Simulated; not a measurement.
# MgH2 (Pbcn): H_i (6-fold void), q = +1

One charge state (+1) of a self-interstitial in MgH2 (Pbcn), run in a cell of 96 host atoms with 1 H put in.

Calculated with an electronic-structure code; plane-wave PAW DFT, r2SCAN; relaxation and single points of a defect supercell at fixed charge in a uniform background.

**1. Set-up**

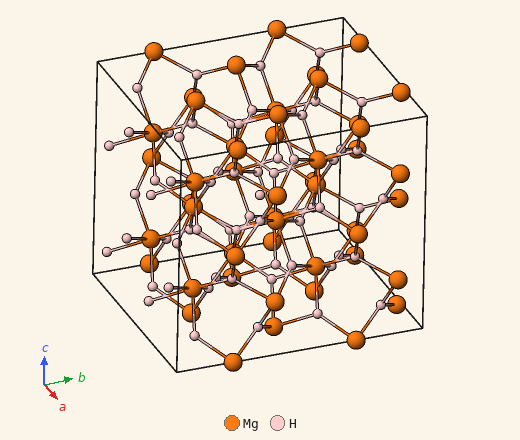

The cell as given, slightly off an axis (magnesium orange, hydrogen pink). Some periodic images of atoms are drawn too.

The cell holds 97 atoms: 32 Mg and 65 H. Its edges and angles: a = 8.956 Å, b = 10.803 Å, c = 9.804 Å, α = 90.0°, β = 90.0°, γ = 90.0°. It derives from MgH2 (space group Pbcn). Nearest the centre at fractional (0.000, 0.437, 0.375): H97 at 0.00 Å, H6 at 1.94 Å, H55 at 1.94 Å, H81 at 1.95 Å, H36 at 1.95 Å, H20 at 2.03 Å, H53 at 2.03 Å, Mg49 at 2.25 Å. The cell carries charge +1.

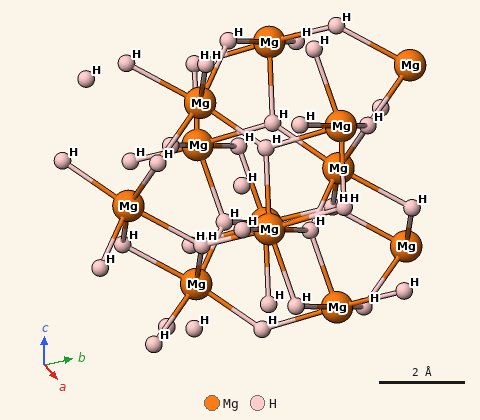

The atoms within 5 Å of the centre. Bonds to atoms that aren't drawn are left out.

Screening for the image-charge correction: ε∞ = (4.21, 4.31, 4.31), ε0 = (11.71, 11.32, 11.39), computed on the host (DFPT, PBEsol).

The cell's shortest repeat is 9.0 Å.

**2. Geometry, r2SCAN**

Each atom starts 0.05 Å or so off its site in a random direction: a symmetric start keeps its symmetry, and would miss off-centre moves and Jahn–Teller distortions. Forces are taken at the zone centre alone. The cell holds 1 electron fewer than the neutral one, with a uniform background that keeps it neutral on the whole.

The input, qp1.relax/input.yaml:

```yaml
crystal:
  lattice:
    - [4.47819636, 0.0, 0.0]
    - [0.0, 5.4013991, 0.0]
    - [0.0, 0.0, 4.90197394]
  atoms:
    - { symbol: Mg, position: [0.5, 0.83404754, 0.75] }
    - { symbol: Mg, position: [0.0, 0.66595246, 0.25] }
    - { symbol: Mg, position: [0.5, 0.16595246, 0.25] }
    - { symbol: Mg, position: [0.0, 0.33404754, 0.75] }
    - { symbol: H, position: [0.72799435, 0.89007645, 0.41977798] }
    - { symbol: H, position: [0.22799435, 0.60992355, 0.58022202] }
    - { symbol: H, position: [0.77200565, 0.60992355, 0.91977798] }
    - { symbol: H, position: [0.27200565, 0.89007645, 0.08022202] }
    - { symbol: H, position: [0.72799435, 0.10992355, 0.91977798] }
    - { symbol: H, position: [0.22799435, 0.39007645, 0.08022202] }
    - { symbol: H, position: [0.77200565, 0.39007645, 0.41977798] }
    - { symbol: H, position: [0.27200565, 0.10992355, 0.58022202] }
  supercell: [2, 2, 2]
  defects: [{ interstitial: { symbol: H, position: [0.0, 0.43716, 0.375] } }]
total_charge: 1
basis:
  ecutwfc: 500
  xc_grid: 2
hamiltonian:
  xc: r2scan
kpoints:
  mp_grid: { grid: [1, 1, 1] }
scf:
  occupations: { method: fixed }
  max_iter: 60
output:
  forces: true
  charged_corrections:
    epsilon: [4.21, 4.31, 4.31]
    static_epsilon: [11.71, 11.32, 11.39]
relax:
  f_tol: 0.02
  max_steps: 80
  random_displacement: { amplitude: 0.05, seed: 5552 }
checkpoint:
  write: "../qp1.relax.run"
  compress: false
  write_wavefunctions: true
  write_every: 100000
```

Command:

```
> dft run input.yaml --threads 4 --pin off --max-ram 6594MiB --backend cpu --events-out ev --progress --plain --runs-dir out
```

Numbers of over 12 decimals in the logs are rounded to 6 here.

The log of the run:

```text
[... repeated set-up lines and file paths are left out, and long positions are rounded to six places ...]
Engine: dft, aarch64-unknown-linux-gnu
Pseudopotentials: kind: paw
Pseudopotential: Mg, paw, valence charge 10, recommended cutoff 500 eV (meta_gga), Mg.paw
Pseudopotential: H, paw, valence charge 1, recommended cutoff 500 eV (meta_gga), H.paw
Functional definition: r2SCAN
  parameter k0 = 0.174
  parameter k1 = 0.065
  parameter a1 = 4.9479
  exchange = r2scan_x(k0 = k0, k1 = k1, a1 = a1)
  correlation = r2scan_c
Crystal: 97 atoms, lattice volume = 948.572 Å³
Basis set: ecut = 500 eV, 24133 PW (Γ), exchange–correlation on 144×160×144 points (8 copies of the dense FFT grid, shifted against one another)
Bands: 289, of which v1, the nominal top of the filled ones, is band 192 counted from 1 (191 counted from 0)
Symmetry: 1 space group operations
k-points: 1
Non-local potential: Mg, projectors of the file, l = 0: 3, l = 1: 2, l = 2: 1
Non-local potential: H, projectors of the file, l = 0: 2, l = 1: 1
PAW form: soft (Blöchl's): semilocal exchange-correlation on the pseudo side does not see the compensation charge
PAW frozen core: Mg, regenerated for the run's functional (the file was generated under x = pbe(κ = 0.804, μ = 0.219515), c = pbe(β = 0.066725))
PAW one-centre angular grid: Mg, 302 points (default); XC on 224 Gauss nodes
PAW one-centre angular grid: H, 302 points (default); XC on 160 Gauss nodes
Initial density: superposition of atomic densities (neutral atoms scaled as one to the charged cell's electrons: chi_scale 0, normalization atom), corrected by the library's trained network
Initial wavefunctions: pseudopotential atomic-orbital guess
Functional: x = r2scan, c = r2scan; τ floored in thin density (d = 2e-4 eV/Å³)
SCF iter   1: F=—  HF=-62705.459546 eV  |F-HF|=—  |Δ(HF+E_count)|=         —  Δρ=1.51e-2  dr2=2.63e0  dr2_τ=1.46e-1  ethr=1.77e-3  ⟨swp⟩=5.0  Hψ=810  notcnv=0  defer=92
preconditioner: auto → Resta (q_TF=auto, 2.347 Å⁻¹)  ε∞=2.3  [insulator: Δε(μ)=1.979 eV  Ē_g=11.812 eV  n_scr=208 (ndim 8)  ℏωp=13.6 eV  f_vac=0.000  ε∞_Penn≈2.3]
SCF iter   2: F=—  HF=-62705.355710 eV  |F-HF|=—  |Δ(HF+E_count)|=   1.04e-1  Δρ=5.93e-3  dr2=2.82e-1  dr2_τ=4.28e-3  ethr=6.86e-4  ⟨swp⟩=3.0  Hψ=371  notcnv=0  defer=93
SCF iter   3: F=—  HF=-62705.337366 eV  |F-HF|=—  |Δ(HF+E_count)|=   1.83e-2  Δρ=1.72e-3  dr2=2.67e-2  dr2_τ=5.43e-4  ethr=7.35e-5  ⟨swp⟩=4.0  Hψ=365  notcnv=0  defer=95
SCF iter   4: F=—  HF=-62705.344000 eV  |F-HF|=—  |Δ(HF+E_count)|=   6.63e-3  Δρ=3.21e-4  dr2=1.37e-3  dr2_τ=1.64e-5  ethr=6.96e-6  ⟨swp⟩=3.0  Hψ=268  notcnv=0  defer=95
SCF iter   5: F=—  HF=-62705.344756 eV  |F-HF|=—  |Δ(HF+E_count)|=   7.55e-4  Δρ=8.44e-5  dr2=1.12e-4  dr2_τ=1.94e-6  ethr=3.57e-7  ⟨swp⟩=2.0  Hψ=355  notcnv=0  defer=95
SCF iter   6: F=-62705.344765 eV  HF=-62705.344762 eV  |F-HF|=3.68e-6  |Δ(HF+E_count)|=   5.59e-6  Δρ=2.18e-5  dr2=3.20e-6  dr2_τ=1.04e-7  ethr=2.60e-9  ⟨swp⟩=3.0  Hψ=751  notcnv=0
SCF 1 converged in 6 iterations: F = -62705.344765 eV  dr2 = 3.20e-6
  greatest PAW one-centre occupation: 1.000 electrons in one spin orbital (limit 2), on the Mg atom at site 3 (counted from 0), in its partial waves of l = 0
relax step   1: F+E_penalty+E_count = -62705.34476520 eV  Δ(F+E_penalty+E_count) = +0.000e0 eV  max|allowed force component| = 7.538e-1 eV/Å  Δτ_max = 0.0000 Å  (6 SCF iters, dr2 threshold 1.00e-5 eV, accepted)
[... the SCF cycles and remarks between the steps are left out from here to the last step ...]
relax step   2: F+E_penalty+E_count = -62706.43040770 eV  Δ(F+E_penalty+E_count) = -1.086e0 eV  max|allowed force component| = 1.125e0 eV/Å  Δτ_max = 0.1969 Å  (6 SCF iters, dr2 threshold 3.55e-5 eV, accepted)
relax step   3: F+E_penalty+E_count = -62706.96534250 eV  Δ(F+E_penalty+E_count) = -5.349e-1 eV  max|allowed force component| = 1.988e0 eV/Å  Δτ_max = 0.1950 Å  (5 SCF iters, dr2 threshold 7.91e-5 eV, accepted)
relax step   4: F+E_penalty+E_count = -62707.74191070 eV  Δ(F+E_penalty+E_count) = -7.766e-1 eV  max|allowed force component| = 2.059e0 eV/Å  Δτ_max = 0.1940 Å  (5 SCF iters, dr2 threshold 1.00e-4 eV, accepted)
relax step   5: F+E_penalty+E_count = -62708.02731053 eV  Δ(F+E_penalty+E_count) = -2.854e-1 eV  max|allowed force component| = 2.522e0 eV/Å  Δτ_max = 0.1950 Å  (5 SCF iters, dr2 threshold 1.00e-4 eV, accepted)
relax step   6: F+E_penalty+E_count = -62708.52589459 eV  Δ(F+E_penalty+E_count) = -4.986e-1 eV  max|allowed force component| = 4.247e-1 eV/Å  Δτ_max = 0.1942 Å  (5 SCF iters, dr2 threshold 1.00e-4 eV, accepted)
relax step   7: F+E_penalty+E_count = -62708.69113295 eV  Δ(F+E_penalty+E_count) = -1.652e-1 eV  max|allowed force component| = 1.899e-1 eV/Å  Δτ_max = 0.1981 Å  (5 SCF iters, dr2 threshold 1.13e-5 eV, accepted)
relax step   8: F+E_penalty+E_count = -62708.77997709 eV  Δ(F+E_penalty+E_count) = -8.884e-2 eV  max|allowed force component| = 1.319e-1 eV/Å  Δτ_max = 0.1948 Å  (5 SCF iters, dr2 threshold 2.25e-6 eV, accepted)
relax step   9: F+E_penalty+E_count = -62708.82932915 eV  Δ(F+E_penalty+E_count) = -4.935e-2 eV  max|allowed force component| = 8.417e-2 eV/Å  Δτ_max = 0.2000 Å  (5 SCF iters, dr2 threshold 3.48e-6 eV, accepted)
relax step  10: F+E_penalty+E_count = -62708.85041447 eV  Δ(F+E_penalty+E_count) = -2.109e-2 eV  max|allowed force component| = 5.205e-2 eV/Å  Δτ_max = 0.1785 Å  (5 SCF iters, dr2 threshold 2.88e-6 eV, accepted)
relax step  11: F+E_penalty+E_count = -62708.85338008 eV  Δ(F+E_penalty+E_count) = -2.966e-3 eV  max|allowed force component| = 8.237e-3 eV/Å  Δτ_max = 0.0401 Å  (5 SCF iters, dr2 threshold 1.04e-6 eV, accepted)
iter 1 solved again at ethr=8.05e-12 eV; its pass at ethr=3.10e-3 eV (dr2=3.09e-8 eV) is discarded
SCF iter   1: F=—  HF=-62708.853380 eV  |F-HF|=—  |Δ(HF+E_count)|=         —  Δρ=1.98e-6  dr2=3.09e-8  dr2_τ=1.30e-9  ethr=8.05e-12  ⟨swp⟩=1.0  Hψ=655  notcnv=0  defer=89
SCF iter   2: F=-62708.853380 eV  HF=-62708.853380 eV  |F-HF|=1.01e-8  |Δ(HF+E_count)|=   1.89e-8  Δρ=1.16e-6  dr2=1.18e-8  dr2_τ=3.19e-10  ethr=8.05e-12  ⟨swp⟩=3.0  Hψ=518  notcnv=0
SCF 12 converged in 2 iterations: F = -62708.853380 eV  dr2 = 1.18e-8
relax step  12: F+E_penalty+E_count = -62708.85338008 eV  Δ(F+E_penalty+E_count) = -4.344e-9 eV  max|allowed force component| = 8.236e-3 eV/Å  Δτ_max = 0.0000 Å  (2 SCF iters, accepted)
NSCF: frozen V_eff on 1 k-points
the band table was solved once a step of the walk had ended and its energy, with any forces and stress, was formed, with the checks that follow a solve (1308 applications of the Hamiltonian). They found nothing against the state; [...]
iter 1 solved again at ethr=3.08e-12 eV; its pass at ethr=3.10e-3 eV (dr2=1.18e-8 eV) is discarded
SCF iter   1: F=—  HF=-62708.853380 eV  |F-HF|=—  |Δ(HF+E_count)|=         —  Δρ=1.16e-6  dr2=1.18e-8  dr2_τ=3.19e-10  ethr=3.08e-12  ⟨swp⟩=1.0  Hψ=804  notcnv=0
SCF iter   2: F=-62708.853380 eV  HF=-62708.853380 eV  |F-HF|=4.40e-9  |Δ(HF+E_count)|=   7.14e-9  Δρ=7.06e-7  dr2=4.72e-9  dr2_τ=1.11e-10  ethr=3.08e-12  ⟨swp⟩=3.0  Hψ=486  notcnv=0
SCF 13 converged in 2 iterations: F = -62708.853380 eV  dr2 = 4.72e-9
NSCF: frozen V_eff on 1 k-points
the band table was solved once a step of the walk had ended and its energy, with any forces and stress, was formed, with the checks that follow a solve (860 applications of the Hamiltonian). They found nothing against the state; [...]
SCF converged after 2 iterations
Free energy (F): -62708.853380 eV
Harris-Foulkes:  -62708.853380 eV  (|F-HF|=4.40e-9)
Internal energy: -62708.853380 eV  (E = F + TS)
E sigma→0 (E₀):  -62708.853380 eV
Fermi energy:    1.975546 eV
--- Per-component energies (eV) ---
  E_band       = -12413.877716
  E_kinetic    = 3347.147779
  E_local      = -54749.038853  (includes V_loc(G=0)·N_el)
  E_nonlocal   = 3150.691900
  E_hartree    = 19628.081059
  E_xc         = -1481.286251
  E_vxc        = -2103.200895  (∫ρ·V_xc dr)
  E_paw        = -9513.802105  (= ΣΔE_a)
  E_vpaw       = -1429.652859  (= ΣTr[D̂ρ^β])
  E_aug_tail   = -0.030020  (compensation charges beyond the density's cutoff)
  E_vtau       = 114.043220  (kinetic-family band-sum trace: ∫τ·v_τ [+ j·A + Jᵃ·Aᵃ] dr)
  E_ewald      = -23089.778228
  E_core_change = -0.838661  (= ΣΔE_core)
  E_smearing   = -0.000000  (= −TS)
  E_closure    = -0.000000  (closes the sum)
  E_deformation_potential = 10.345439  (in the stress; not in F)
  Σ components = -62708.853380   (vs F -62708.853380, Δ=0.00e0)
--- Forces (eV/Å), atoms counted from 1 ---
  atom   1  Mg    -0.00027093    -0.00096489    -0.00277721
  atom   2  Mg     0.00229987    -0.00501074     0.00192637
  [... 3 atoms left out ...]
  atom   6  H      0.00345054     0.00288161     0.00402114
  [... 13 atoms left out ...]
  atom  20  H     -0.00259487    -0.00277533     0.00124337
  [... 7 atoms left out ...]
  atom  28  Mg     0.00025866     0.00611016    -0.00148484
  [... 7 atoms left out ...]
  atom  36  H      0.00169277    -0.00179292     0.00215837
  [... 12 atoms left out ...]
  atom  49  Mg     0.00384049    -0.00591393     0.00026046
  [... 3 atoms left out ...]
  atom  53  H     -0.00310442    -0.00020995     0.00024775
  [... 1 atom left out ...]
  atom  55  H     -0.00473757     0.00156859    -0.00223257
  [... 25 atoms left out ...]
  atom  81  H     -0.00193396    -0.00156897     0.00010405
  [... 15 atoms left out ...]
  atom  97  H     -0.00689605    -0.00350165     0.00294865
  max |Σ_I F_I| component: 2.11e-3 eV/Å
--- Charged-cell corrections in eV (Makov–Payne, q = +1.000 e, ε = [11.710, 11.320, 11.390]) ---
  F (periodic)     = -62708.853380  (uncorrected; the corrections below are reported, never added to it)
  E_corr1          = +0.179287  (monopole, q²α_M/2ε̄L, of the cell on which ε is isotropic)
  F Makov-Payne    = -62708.674093  (F + E_corr1; no measured alignment; for a localised charge, not one spread in a band: unchecked)
  no potential alignment in this run, which stands beside a crystal: run the host's input off dft write-host-input, and read the two finished runs by dft place-levels (neither reads a slab, a wire or a sheet, whose cell leaves a vacuum)
--- Band table (eV) ---
  k-point 0: bands = ["-74.8052", "-74.7718", "-74.6975", "-74.4946", [... 281 left out ...] "14.1618", "14.1972", "14.2015", "14.2509"]
--- Relaxed structure (12 steps of the walk, 12 accepted, 0 SCFs on fresh bases) ---
  F+E_penalty+E_count = -62708.85338008 eV   max|allowed force component| = 8.236e-3 eV/Å
  atoms:
    - { symbol: Mg, position: [0.250762, 0.418188, 0.375082] }
    - { symbol: Mg, position: [-0.002292, 0.333989, 0.128674] }
    [... 3 atoms left out ...]
    - { symbol: H, position: [0.100496, 0.307662, 0.303147] }
    [... 13 atoms left out ...]
    - { symbol: H, position: [0.133349, 0.444882, 0.540317] }
    [... 7 atoms left out ...]
    - { symbol: Mg, position: [-0.000385, 0.668861, 0.373096] }
    [... 7 atoms left out ...]
    - { symbol: H, position: [0.135130, 0.555066, 0.291273] }
    [... 12 atoms left out ...]
    - { symbol: Mg, position: [0.719091, 0.442212, 0.361756] }
    [... 3 atoms left out ...]
    - { symbol: H, position: [0.856830, 0.447450, 0.211521] }
    [... 1 atom left out ...]
    - { symbol: H, position: [0.845245, 0.295749, 0.473658] }
    [... 25 atoms left out ...]
    - { symbol: H, position: [0.858338, 0.554859, 0.453822] }
    [... 15 atoms left out ...]
    - { symbol: H, position: [-0.095404, 0.334209, 0.437713] }
```

It took 92 s on 4 threads of Arm Neoverse V2, shared host; peak memory 1.5 GiB.

The steps of the relaxation:

```
step  energy less that of the first step (eV)  largest force component (eV/Å)
   1                                   0.0000                          0.7538
   2                                  -1.0856                          1.1252
   3                                  -1.6206                          1.9876
   4                                  -2.3971                          2.0591
   5                                  -2.6825                          2.5220
   6                                  -3.1811                          0.4247
   7                                  -3.3464                          0.1899
   8                                  -3.4352                          0.1319
   9                                  -3.4846                          0.0842
  10                                  -3.5056                          0.0520
  11                                  -3.5086                          0.0082
  12                                  -3.5086                          0.0082
```

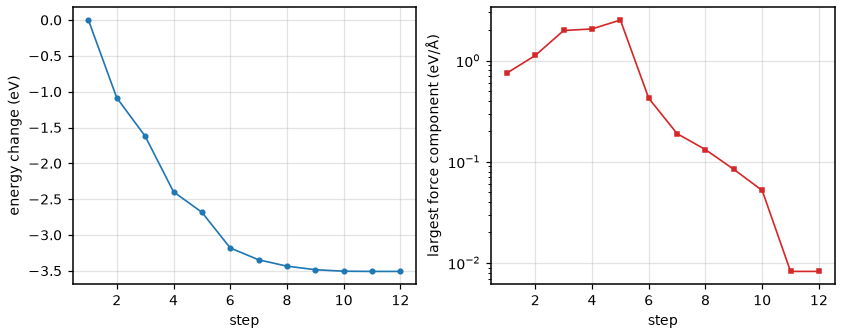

Energy and largest force along the relaxation.

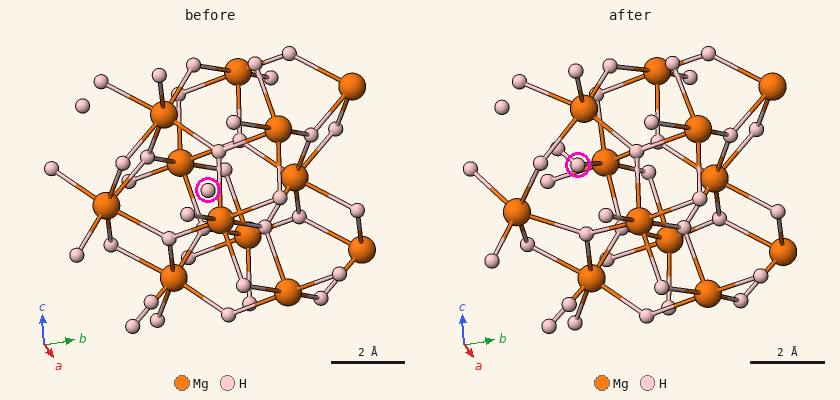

Before and after: the atoms that start within 5 Å of the centre. H97, which moves most, is ringed if it is among them. Bonds to atoms that aren't drawn are left out.

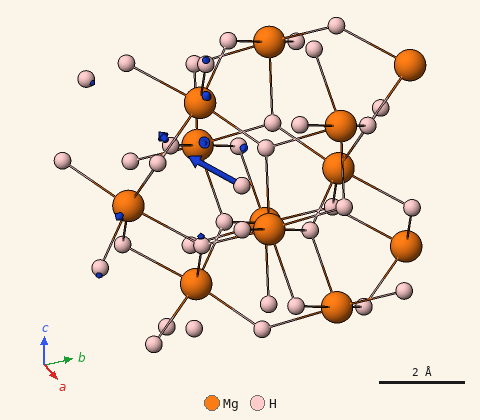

Displacements in the relaxation from the typed sites near the centre, scaled, the mean shift taken out; the longest in the cell stands for 1.53 Å. Bonds to atoms that aren't drawn are left out.

The atoms that moved most (Å, from the sites as typed, ahead of the random displacement, the mean shift of all atoms taken out):

```
atom      dx      dy      dz  length
 H97  -0.854  -1.112   0.612   1.530
Mg49  -0.276   0.272  -0.133   0.410
 H55  -0.364  -0.099   0.132   0.400
Mg14   0.206   0.034   0.236   0.315
 Mg4   0.143  -0.214  -0.081   0.270
 H84  -0.091   0.171  -0.127   0.231
 H18   0.104  -0.042   0.147   0.185
  H6  -0.120   0.029   0.125   0.176
```

The largest force component ends at 0.0082 eV/Å, within the tolerance of 0.02 eV/Å. The energy fell by 3.51 eV, counted from the randomly displaced start.

Neighbours of H97 at the end:

```
atom  distance (Å)
 H55         0.761
Mg49         2.162
  H6         2.214
Mg14         2.330
 Mg4         2.357
 H81         2.425
 H22         2.549
 H53         2.569
 H20         2.577
```

Among the atoms that came to bonding distance: H55–H97 0.76 Å (from 1.94).

[end of part 1 of 2]

[Logs are printed without paths, hosts, clocks, repeated set-up lines and the standing remarks that a program may print on its own settings, such as how far it seeks lower states.]

[Hosts, paths, dates, database ids (printed as entryN), source tags and the programs' standing remarks are cut or masked in the printed files.]

[A defect's name tells the site on which it was built; relaxed atoms can leave that site.]

[For some hosts the program warned that the k-mesh of the response run may be too coarse for force constants and the static dielectric constant; such warnings are not shown here.]
